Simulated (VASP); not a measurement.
# Band structure of ZnSe, by element

Stilleite (ZnSe) (space group F4̄3m, No. 216), with a = 5.668 Å. Calculated in VASP with the r²SCAN functional and spin–orbit coupling (6 × 6 × 6 k-points). The size of the dots shows how much of each state lies on each element, as shares of the weight projected on atoms.

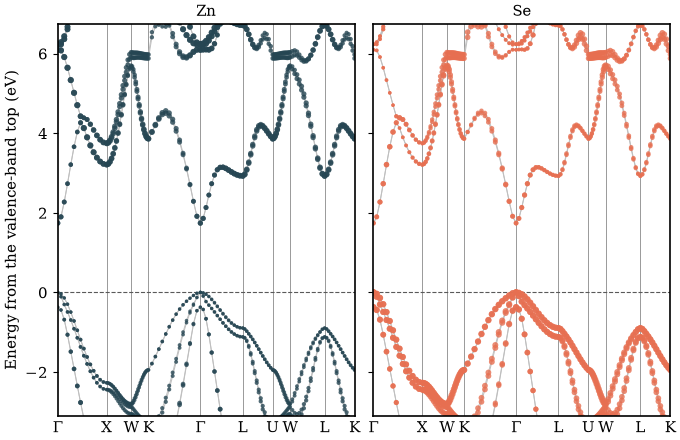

At the valence-band top, at Γ, 78 % of the weight lies on Se and 22 % on Zn. At the conduction-band bottom, at Γ, 55 % of the weight lies on Zn and 45 % on Se. Both band edges lie at Γ on this path. The smallest gap on the path, 1.74 eV, is a vertical one to within 0.01 eV.

The run (VASP, SCF and bands, r2SCAN, spin-orbit, ZnSe, 2 atoms, k-mesh 6×6×6, cutoff 400 eV) took 6.2 min on 2 MPI ranks of Intel Xeon 6975P-C (Granite Rapids), shared host.
